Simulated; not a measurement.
## B_i (void) in MgF2 (P4_2/mnm), charge 0

How does the lattice of MgF2 (P4_2/mnm) respond to B_i (void) at charge 0, and which states lie at the filling edge? The model is a cell of 72 host atoms with 1 B put in.

Method: plane-wave PAW DFT, PBEsol; relaxation and single points of a defect supercell.

**1. The starting structure**

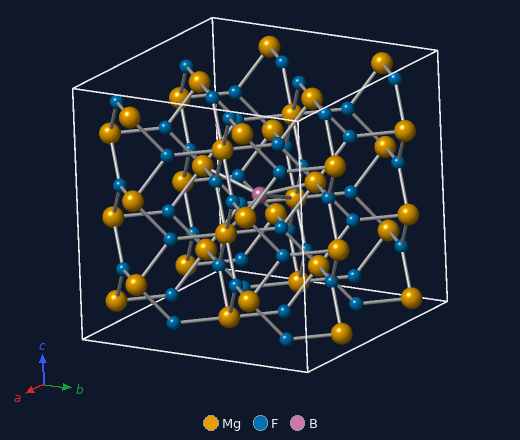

The starting structure, seen slightly off an axis (magnesium orange, fluorine blue, boron pink). Some periodic images of atoms are drawn too.

The cell holds 73 atoms: 24 Mg, 48 F and 1 B. Its edges and angles: a = 9.279 Å, b = 9.279 Å, c = 9.191 Å, α = 90.0°, β = 90.0°, γ = 90.0°. It derives from MgF2 (space group P4_2/mnm). Nearest the centre at fractional (0.000, 0.250, 0.250): B73 at 0.00 Å, F6 at 1.84 Å, F45 at 1.84 Å, F40 at 1.84 Å, F11 at 1.84 Å, Mg26 at 2.44 Å, Mg8 at 2.44 Å, Mg37 at 2.44 Å.

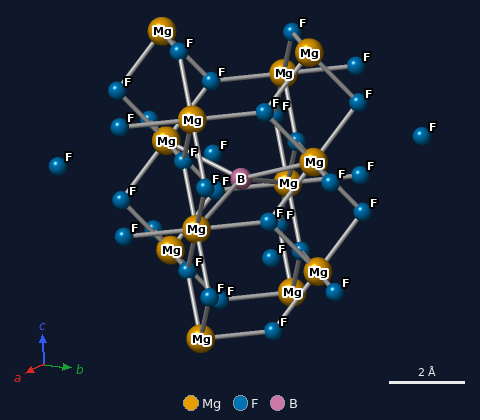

The atoms within 5 Å of the centre. Bonds to atoms that aren't drawn are left out.

Structure file:

```xyz
73
Lattice="9.2787 0.0000 0.0000 0.0000 9.2787 0.0000 0.0000 0.0000 9.1909" Properties=species:S:1:pos:R:3 pbc="T T T"
Mg    2.3197    2.3197    1.5318
Mg    0.0000    0.0000    0.0000
F     3.2315    3.2315    0.0000
F     3.7276    0.9118    1.5318
F     1.4079    1.4079    0.0000
F     0.9118    3.7276    1.5318
Mg    2.3197    2.3197    4.5955
Mg    0.0000    0.0000    3.0636
F     3.2315    3.2315    3.0636
F     3.7276    0.9118    4.5955
F     1.4079    1.4079    3.0636
F     0.9118    3.7276    4.5955
Mg    2.3197    2.3197    7.6591
Mg    0.0000    0.0000    6.1273
F     3.2315    3.2315    6.1273
F     3.7276    0.9118    7.6591
F     1.4079    1.4079    6.1273
F     0.9118    3.7276    7.6591
Mg    2.3197    6.9591    1.5318
Mg    0.0000    4.6394    0.0000
F     3.2315    7.8709    0.0000
F     3.7276    5.5512    1.5318
F     1.4079    6.0472    0.0000
F     0.9118    8.3669    1.5318
Mg    2.3197    6.9591    4.5955
Mg    0.0000    4.6394    3.0636
F     3.2315    7.8709    3.0636
F     3.7276    5.5512    4.5955
F     1.4079    6.0472    3.0636
F     0.9118    8.3669    4.5955
Mg    2.3197    6.9591    7.6591
Mg    0.0000    4.6394    6.1273
F     3.2315    7.8709    6.1273
F     3.7276    5.5512    7.6591
F     1.4079    6.0472    6.1273
F     0.9118    8.3669    7.6591
Mg    6.9591    2.3197    1.5318
Mg    4.6394    0.0000    0.0000
F     7.8709    3.2315    0.0000
F     8.3669    0.9118    1.5318
F     6.0472    1.4079    0.0000
F     5.5512    3.7276    1.5318
Mg    6.9591    2.3197    4.5955
Mg    4.6394    0.0000    3.0636
F     7.8709    3.2315    3.0636
F     8.3669    0.9118    4.5955
F     6.0472    1.4079    3.0636
F     5.5512    3.7276    4.5955
Mg    6.9591    2.3197    7.6591
Mg    4.6394    0.0000    6.1273
F     7.8709    3.2315    6.1273
F     8.3669    0.9118    7.6591
F     6.0472    1.4079    6.1273
F     5.5512    3.7276    7.6591
Mg    6.9591    6.9591    1.5318
Mg    4.6394    4.6394    0.0000
F     7.8709    7.8709    0.0000
F     8.3669    5.5512    1.5318
F     6.0472    6.0472    0.0000
F     5.5512    8.3669    1.5318
Mg    6.9591    6.9591    4.5955
Mg    4.6394    4.6394    3.0636
F     7.8709    7.8709    3.0636
F     8.3669    5.5512    4.5955
F     6.0472    6.0472    3.0636
F     5.5512    8.3669    4.5955
Mg    6.9591    6.9591    7.6591
Mg    4.6394    4.6394    6.1273
F     7.8709    7.8709    6.1273
F     8.3669    5.5512    7.6591
F     6.0472    6.0472    6.1273
F     5.5512    8.3669    7.6591
B     0.0000    2.3197    2.2977
```

Screening for the image-charge correction: ε∞ = (2.03, 2.03, 2.06), ε0 = (5.73, 5.73, 4.84), from a response run on this crystal (DFPT, PBEsol) at that run's own cell.

The cell's shortest repeat is 9.2 Å.

Spin is on, and the cell's moment is fixed at 1 μB.

**2. Geometry, PBEsol**

Each atom starts 0.05 Å or so off its site in a random direction: a symmetric start keeps its symmetry, and would miss off-centre moves and Jahn–Teller distortions. Forces are taken at one point at (¼, ¼, ¼). The electron count is odd, so at least one spin is unpaired; this run locks the moment at 1 μB.

File q0_M1.relax/input.yaml:

```yaml
crystal:
  lattice:
    - [4.63936861, 0.0, 0.0]
    - [0.0, 4.63936861, 0.0]
    - [0.0, 0.0, 3.06364118]
  atoms:
    - { symbol: Mg, position: [0.5, 0.5, 0.5] }
    - { symbol: Mg, position: [0.0, 0.0, 0.0] }
    - { symbol: F, position: [0.69653738, 0.69653738, 0.0] }
    - { symbol: F, position: [0.80346262, 0.19653738, 0.5] }
    - { symbol: F, position: [0.30346262, 0.30346262, 0.0] }
    - { symbol: F, position: [0.19653738, 0.80346262, 0.5] }
  supercell: [2, 2, 3]
  defects: [{ interstitial: { symbol: B, position: [0.0, 0.25, 0.25] } }]
basis:
  ecutwfc: 420
  xc_grid: 2
hamiltonian:
  xc: pbesol
  pseudopotentials: { kind: paw, paw: { folder: soft_1 }, xc_functional: pbe }
kpoints:
  mp_grid: { grid: [1, 1, 1], shift: [0.25, 0.25, 0.25] }
magnetization:
  spin_polarized: true
  initial_magnetization: 1
  spin_locking: { lock_magnetization: hard }
scf:
  occupations: { method: fixed }
  max_iter: 100
output:
  forces: true
  charged_corrections: { epsilon: [2.03, 2.03, 2.06], static_epsilon: [5.73, 5.73, 4.84] }
relax:
  f_tol: 0.02
  max_steps: 80
  random_displacement: { amplitude: 0.05, seed: 8868 }
checkpoint:
  write: "../q0_M1.relax.run"
  compress: false
  write_wavefunctions: true
  write_every: 100000
```

On the command line:

```bash
$ dft run input.yaml --threads 4 --pin off --max-ram 15073MiB --backend cpu --events-out ev --progress --plain --runs-dir out
```

Numbers of over 12 decimals in the logs are rounded to 6 here.

Output:

```text
[... repeated set-up lines and file paths are left out, and long positions are rounded to six places ...]
Engine: dft, aarch64-unknown-linux-gnu
Pseudopotentials: kind: paw
Pseudopotential: Mg, paw, valence charge 10, recommended cutoff 420 eV (normal), soft_1/Mg.paw
Pseudopotential: F, paw, valence charge 7, recommended cutoff 420 eV (normal), soft_1/F.paw
Pseudopotential: B, paw, valence charge 3, recommended cutoff 420 eV (normal), soft_1/B.paw
Functional definition: PBEsol
  exchange = pbesol_x
  correlation = pbesol_c
Crystal: 73 atoms, lattice volume = 791.292 Å³
Basis set: ecut = 420 eV, 15483 PW (Γ), exchange–correlation on 128×128×128 points (8 copies of the dense FFT grid, shifted against one another)
Bands: 363, of which v1, the nominal top of the filled ones, is band 290 counted from 1 (289 counted from 0)
Symmetry: 1 space group operations
k-points: 1
Non-local potential: Mg, projectors of the file, l = 0: 3, l = 1: 2, l = 2: 1
Non-local potential: F, projectors of the file, l = 0: 2, l = 1: 2, l = 2: 1
Non-local potential: B, projectors of the file, l = 0: 2, l = 1: 2, l = 2: 1
PAW form: soft (Blöchl's): semilocal exchange-correlation on the pseudo side does not see the compensation charge
PAW frozen core: Mg, regenerated for the run's functional, and the local potential with it (the file was generated under x = pbe(κ = 0.804, μ = 0.219515), c = pbe(β = 0.066725))
PAW frozen core: F, regenerated for the run's functional, and the local potential with it (the file was generated under x = pbe(κ = 0.804, μ = 0.219515), c = pbe(β = 0.066725))
PAW frozen core: B, regenerated for the run's functional, and the local potential with it (the file was generated under x = pbe(κ = 0.804, μ = 0.219515), c = pbe(β = 0.066725))
PAW one-centre angular grid: Mg, 110 points (default); XC on 64 Gauss nodes
PAW one-centre angular grid: F, 110 points (default); XC on 64 Gauss nodes
PAW one-centre angular grid: B, 110 points (default); XC on 64 Gauss nodes
Initial density: superposition of atomic densities (chi_scale 0.1, normalization cell, long waves kept (reshape's long-wave potential 0.23 eV rms))
Starting moments: Σ|m| = 1 μB on 73 of 73 sites
Initial wavefunctions: pseudopotential atomic-orbital guess
Functional: x = pbesol(κ = 0.804, μ = 0.123457), c = pbesol(β = 0.046)
SCF iter   1: F=—  HF=-84598.338624 eV  |F-HF|=—  |Δ(HF+E_count)|=         —  Δρ=5.99e-2 (↑5.99e-2 ↓5.99e-2)  dr2=7.82e1  dr2_m=2.66e-1  M=1.000 μB ∫|m|=1.061 μB  β_m=0.30  ethr=3.10e-3  ⟨swp⟩=4.0  Hψ=2440  notcnv=0  defer=142
preconditioner: auto → Resta (q_TF=auto, 2.590 Å⁻¹)  ε∞=3.1  [insulator: Δε(μ)=0.910 eV  Ē_g=17.819 eV  n_scr=250 (ndim 8)  ℏωp=25.6 eV  f_vac=0.004  ε∞_Penn≈3.1]
spin=Collinear: Resta preconditioning applied to the charge; magnetization (m = ρ↑ − ρ↓) channel mixes plain (no charge-response kernel on spin).
SCF iter   2: F=—  HF=-84580.454891 eV  |F-HF|=—  |Δ(HF+E_count)|=    1.79e1  Δρ=3.48e-2 (↑3.45e-2 ↓3.48e-2)  dr2=2.99e1  dr2_m=1.30e-1  M=1.000 μB ∫|m|=1.045 μB  β_m=0.49  ethr=3.10e-3  ⟨swp⟩=2.0  Hψ=1315  notcnv=0  defer=137
SCF iter   3: F=—  HF=-84572.435265 eV  |F-HF|=—  |Δ(HF+E_count)|=    8.02e0  Δρ=1.04e-2 (↑1.02e-2 ↓1.04e-2)  dr2=3.85e0  dr2_m=8.93e-3  M=1.000 μB ∫|m|=1.038 μB  β_m=0.62  ethr=3.10e-3  ⟨swp⟩=2.5  Hψ=1320  notcnv=0  defer=141
SCF iter   4: F=—  HF=-84571.558295 eV  |F-HF|=—  |Δ(HF+E_count)|=   8.77e-1  Δρ=2.52e-3 (↑2.46e-3 ↓2.52e-3)  dr2=2.11e-1  dr2_m=1.45e-4  M=1.000 μB ∫|m|=1.049 μB  β_m=0.71  ethr=6.65e-4  ⟨swp⟩=3.0  Hψ=1347  notcnv=0  defer=138
SCF iter   5: F=—  HF=-84571.557287 eV  |F-HF|=—  |Δ(HF+E_count)|=   1.01e-3  Δρ=1.20e-3 (↑1.20e-3 ↓1.19e-3)  dr2=2.88e-2  dr2_m=5.59e-5  M=1.000 μB ∫|m|=1.051 μB  β_m=0.71  ethr=3.64e-5  ⟨swp⟩=3.0  Hψ=1177  notcnv=0  defer=143
SCF iter   6: F=—  HF=-84571.562792 eV  |F-HF|=—  |Δ(HF+E_count)|=   5.51e-3  Δρ=4.83e-4 (↑4.66e-4 ↓4.83e-4)  dr2=4.97e-3  dr2_m=4.73e-6  M=1.000 μB ∫|m|=1.051 μB  β_m=0.76  ethr=4.98e-6  ⟨swp⟩=3.0  Hψ=985  notcnv=0  defer=143
SCF iter   7: F=—  HF=-84571.567703 eV  |F-HF|=—  |Δ(HF+E_count)|=   4.91e-3  Δρ=9.65e-5 (↑9.65e-5 ↓9.35e-5)  dr2=2.57e-4  dr2_m=1.10e-6  M=1.000 μB ∫|m|=1.050 μB  β_m=0.87  ethr=8.59e-7  ⟨swp⟩=2.0  Hψ=1164  notcnv=0  defer=143
SCF iter   8: F=—  HF=-84571.568012 eV  |F-HF|=—  |Δ(HF+E_count)|=   3.08e-4  Δρ=7.79e-5 (↑7.58e-5 ↓7.79e-5)  dr2=1.22e-4  dr2_m=1.01e-7  M=1.000 μB ∫|m|=1.050 μB  β_m=0.71  ethr=4.45e-8  ⟨swp⟩=2.0  Hψ=979  notcnv=0  defer=143
SCF iter   9: F=-84571.568005 eV  HF=-84571.568003 eV  |F-HF|=1.77e-6  |Δ(HF+E_count)|=   8.58e-6  Δρ=9.32e-6 (↑9.32e-6 ↓8.57e-6)  dr2=1.95e-6  dr2_m=2.12e-8  M=1.000 μB ∫|m|=1.050 μB  ethr=1.73e-9  ⟨swp⟩=2.0  Hψ=2292  notcnv=0
SCF 1 converged in 9 iterations: F = -84571.568005 eV  dr2 = 1.95e-6
  greatest PAW one-centre occupation: 1.000 electrons in one spin orbital (limit 2), on the Mg atom at site 36 (counted from 0), in its partial waves of l = 0
relax step   1: F+E_penalty+E_count = -84571.56800498 eV  Δ(F+E_penalty+E_count) = +0.000e0 eV  max|allowed force component| = 2.946e0 eV/Å  Δτ_max = 0.0000 Å  (9 SCF iters, dr2 threshold 1.00e-5 eV, accepted)
[... the SCF cycles and remarks between the steps are left out from here to the last step ...]
relax step   2: F+E_penalty+E_count = -84573.77602914 eV  Δ(F+E_penalty+E_count) = -2.208e0 eV  max|allowed force component| = 1.598e0 eV/Å  Δτ_max = 0.1763 Å  (7 SCF iters, dr2 threshold 1.00e-4 eV, accepted)
relax step   3: F+E_penalty+E_count = -84574.86266510 eV  Δ(F+E_penalty+E_count) = -1.087e0 eV  max|allowed force component| = 4.537e-1 eV/Å  Δτ_max = 0.1984 Å  (8 SCF iters, dr2 threshold 1.00e-4 eV, accepted)
relax step   4: F+E_penalty+E_count = -84575.08084042 eV  Δ(F+E_penalty+E_count) = -2.182e-1 eV  max|allowed force component| = 6.132e-1 eV/Å  Δτ_max = 0.2000 Å  (9 SCF iters, dr2 threshold 1.66e-5 eV, accepted)
relax step   5: F+E_penalty+E_count = -84575.24403521 eV  Δ(F+E_penalty+E_count) = -1.632e-1 eV  max|allowed force component| = 4.594e-1 eV/Å  Δτ_max = 0.0819 Å  (8 SCF iters, dr2 threshold 3.03e-5 eV, accepted)
relax step   6: F+E_penalty+E_count = -84575.42108210 eV  Δ(F+E_penalty+E_count) = -1.770e-1 eV  max|allowed force component| = 4.875e-1 eV/Å  Δτ_max = 0.1950 Å  (7 SCF iters, dr2 threshold 1.00e-4 eV, accepted)
relax step   7: F+E_penalty+E_count = -84575.56480316 eV  Δ(F+E_penalty+E_count) = -1.437e-1 eV  max|allowed force component| = 8.647e-1 eV/Å  Δτ_max = 0.1950 Å  (6 SCF iters, dr2 threshold 1.00e-4 eV, accepted)
relax step   8: F+E_penalty+E_count = -84575.72870395 eV  Δ(F+E_penalty+E_count) = -1.639e-1 eV  max|allowed force component| = 4.434e-1 eV/Å  Δτ_max = 0.1920 Å  (6 SCF iters, dr2 threshold 1.00e-4 eV, accepted)
relax step   9: F+E_penalty+E_count = -84575.81744634 eV  Δ(F+E_penalty+E_count) = -8.874e-2 eV  max|allowed force component| = 2.699e-1 eV/Å  Δτ_max = 0.2000 Å  (6 SCF iters, dr2 threshold 5.17e-5 eV, accepted)
relax step  10: F+E_penalty+E_count = -84575.84765661 eV  Δ(F+E_penalty+E_count) = -3.021e-2 eV  max|allowed force component| = 1.292e-1 eV/Å  Δτ_max = 0.0803 Å  (6 SCF iters, dr2 threshold 1.91e-5 eV, accepted)
relax step  11: F+E_penalty+E_count = -84575.85383790 eV  Δ(F+E_penalty+E_count) = -6.181e-3 eV  max|allowed force component| = 4.719e-2 eV/Å  Δτ_max = 0.0258 Å  (5 SCF iters, dr2 threshold 3.83e-6 eV, accepted)
relax step  12: F+E_penalty+E_count = -84575.85420405 eV  Δ(F+E_penalty+E_count) = -3.661e-4 eV  max|allowed force component| = 2.155e-2 eV/Å  Δτ_max = 0.0143 Å  (6 SCF iters, accepted)
SCF iter   1: F=—  HF=-84575.852821 eV  |F-HF|=—  |Δ(HF+E_count)|=         —  Δρ=3.23e-4 (↑3.23e-4 ↓2.94e-4)  dr2=1.85e-3  dr2_m=1.20e-4  M=1.000 μB ∫|m|=1.063 μB  β_m=0.30  ethr=3.25e-6  ⟨swp⟩=5.0  Hψ=1383  notcnv=0  defer=143
SCF iter   2: F=—  HF=-84575.852606 eV  |F-HF|=—  |Δ(HF+E_count)|=   2.15e-4  Δρ=2.25e-4 (↑2.25e-4 ↓2.01e-4)  dr2=8.57e-4  dr2_m=5.84e-5  M=1.000 μB ∫|m|=1.063 μB  β_m=0.62  ethr=3.20e-7  ⟨swp⟩=2.0  Hψ=1064  notcnv=0  defer=142
SCF iter   3: F=—  HF=-84575.852471 eV  |F-HF|=—  |Δ(HF+E_count)|=   1.35e-4  Δρ=2.49e-5 (↑2.49e-5 ↓2.29e-5)  dr2=1.10e-5  dr2_m=4.62e-7  M=1.000 μB ∫|m|=1.063 μB  β_m=0.67  ethr=1.48e-7  ⟨swp⟩=2.0  Hψ=1127  notcnv=0  defer=136
SCF iter   4: F=—  HF=-84575.854300 eV  |F-HF|=—  |Δ(HF+E_count)|=   1.83e-3  Δρ=1.23e-5 (↑1.19e-5 ↓1.23e-5)  dr2=2.58e-6  dr2_m=6.42e-8  M=1.000 μB ∫|m|=1.063 μB  β_m=0.67  ethr=1.91e-9  ⟨swp⟩=3.0  Hψ=1125  notcnv=0  defer=134
SCF iter   5: F=—  HF=-84575.854300 eV  |F-HF|=—  |Δ(HF+E_count)|=   1.07e-7  Δρ=2.49e-6 (↑2.30e-6 ↓2.49e-6)  dr2=1.27e-7  dr2_m=5.67e-9  M=1.000 μB ∫|m|=1.063 μB  β_m=0.79  ethr=4.45e-10  ⟨swp⟩=2.0  Hψ=1123  notcnv=0  defer=134
SCF iter   6: F=-84575.854300 eV  HF=-84575.854300 eV  |F-HF|=1.57e-9  |Δ(HF+E_count)|=   6.64e-8  Δρ=9.93e-7 (↑9.93e-7 ↓9.76e-7)  dr2=1.84e-8  dr2_m=6.31e-10  M=1.000 μB ∫|m|=1.063 μB  ethr=1.73e-11  ⟨swp⟩=4.0  Hψ=1894  notcnv=0
SCF 13 converged in 6 iterations: F = -84575.854300 eV  dr2 = 1.84e-8
relax step  13: F+E_penalty+E_count = -84575.85429991 eV  Δ(F+E_penalty+E_count) = -9.586e-5 eV  max|allowed force component| = 1.275e-2 eV/Å  Δτ_max = 0.0118 Å  (6 SCF iters, accepted)
NSCF: frozen V_eff on 1 k-points
the band table was solved once a step of the walk had ended and its energy, with any forces and stress, was formed, with the checks that follow a solve (3024 applications of the Hamiltonian). They found nothing against the state; [...]
SCF converged after 6 iterations
Stability checked in part: among states of this total moment the steps that led to this state did not find it unstable. No probe was made; neither looks for a lower state of another moment (fixed_total_moment; see scf.lower_state_search)
Magnetization: 1.0000 μB (290.0000 up, 289.0000 down)
Absolute magnetization: 1.0627 μB (∫|ρ↑−ρ↓|, with the PAW one-centre terms)
Spin contamination: 0.0054 ħ² per cell (⟨S²⟩ above its minimum at these occupations)
Per-site moments (μB) at R_I (Å): [(-0.000179505, 0.765050), (0.000289222, 0.816314), (-9.309635372108906e-5, 0.785787), [... 70 left out ...]
Free energy (F): -84575.854300 eV
Harris-Foulkes:  -84575.854300 eV  (|F-HF|=1.57e-9)
Internal energy: -84575.854300 eV  (E = F + TS)
E sigma→0 (E₀):  -84575.854300 eV
Fermi energy:    7.994507 (↑ 7.994507, ↓ 5.936259) eV
--- Per-component energies (eV) ---
  E_band       = -9821.621250
  E_kinetic    = 11300.533564
  E_local      = -66214.273426  (includes V_loc(G=0)·N_el)
  E_nonlocal   = 8899.408671
  E_hartree    = 23154.401868
  E_xc         = -4340.959438
  E_vxc        = -5603.649476  (∫ρ·V_xc dr)
  E_paw        = -16548.919495  (= ΣΔE_a)
  E_vpaw       = -4512.477297  (= ΣTr[D̂ρ^β])
  E_aug_tail   = 0.029425  (compensation charges beyond the density's cutoff)
  E_ewald      = -40829.540123
  E_core_change = 3.464654  (= ΣΔE_core)
  E_smearing   = -0.000000  (= −TS)
  E_closure    = -0.000000  (closes the sum)
  Σ components = -84575.854300   (vs F -84575.854300, Δ=0.00e0)
--- Forces (eV/Å), atoms counted from 1 ---
  atom   1  Mg    -0.00474728    -0.00065887    -0.00030874
  atom   2  Mg     0.00137268     0.00075067     0.00048222
  [... 3 atoms left out ...]
  atom   6  F      0.00221397     0.00679042    -0.00492627
  [... 1 atom left out ...]
  atom   8  Mg    -0.00132529    -0.00463167     0.00043363
  [... 2 atoms left out ...]
  atom  11  F     -0.00010235     0.01275013     0.01119309
  atom  12  F     -0.00093453     0.00083104    -0.00041309
  [... 13 atoms left out ...]
  atom  26  Mg     0.00187620    -0.00618508    -0.00457666
  [... 10 atoms left out ...]
  atom  37  Mg     0.00523730     0.00247268     0.00088650
  [... 2 atoms left out ...]
  atom  40  F      0.00093643    -0.00169524    -0.00033192
  [... 4 atoms left out ...]
  atom  45  F     -0.00358558     0.00059320     0.00237259
  [... 27 atoms left out ...]
  atom  73  B     -0.00557191    -0.00175105     0.00346985
  max |Σ_I F_I| component: 6.10e-5 eV/Å
--- Band table (eV) ---
  k-point 0 ↑: bands = ["-68.5590", "-68.5533", "-68.3852", "-68.2791", [... 355 left out ...] "17.9009", "17.9622", "18.0170", "18.0698"]
  k-point 0 ↓: bands = ["-68.5590", "-68.5536", "-68.3852", "-68.2793", [... 355 left out ...] "17.9214", "17.9771", "18.0382", "18.0816"]
--- Relaxed structure (13 steps of the walk, 13 accepted, 0 SCFs on fresh bases) ---
  F+E_penalty+E_count = -84575.85429991 eV   max|allowed force component| = 1.275e-2 eV/Å
  atoms:
    - { symbol: Mg, position: [0.291998, 0.241421, 0.148254] }
    - { symbol: Mg, position: [0.001734, -0.004121, -0.001576] }
    [... 3 atoms left out ...]
    - { symbol: F, position: [0.129400, 0.374319, 0.124979] }
    [... 1 atom left out ...]
    - { symbol: Mg, position: [-0.011845, -0.006536, 0.329114] }
    [... 2 atoms left out ...]
    - { symbol: F, position: [0.134669, 0.179384, 0.298755] }
    - { symbol: F, position: [0.101136, 0.407548, 0.516043] }
    [... 13 atoms left out ...]
    - { symbol: Mg, position: [-0.024835, 0.506747, 0.354744] }
    [... 10 atoms left out ...]
    - { symbol: Mg, position: [0.769727, 0.257799, 0.175509] }
    [... 2 atoms left out ...]
    - { symbol: F, position: [0.878345, 0.062805, 0.160529] }
    [... 4 atoms left out ...]
    - { symbol: F, position: [0.787851, 0.394584, 0.362105] }
    [... 27 atoms left out ...]
    - { symbol: B, position: [0.028686, 0.303346, 0.233368] }
```

Wall time 6.4 min (4 threads of Arm Neoverse V1, shared host); peak memory 3.2 GiB; 24 min of CPU time.

(Part 1 of 2 ends here.)

[Logs are printed without paths, hosts, clocks, repeated set-up lines and the standing remarks that a program may print on its own settings, such as how far it seeks lower states.]

[Hosts, paths, dates, database ids (printed as entryN), source tags and the programs' standing remarks are cut or masked in the printed files.]

[A defect's name tells the site on which it was built; relaxed atoms can leave that site.]

[For some hosts the program warned that the k-mesh of the response run may be too coarse for force constants and the static dielectric constant; such warnings are not shown here.]
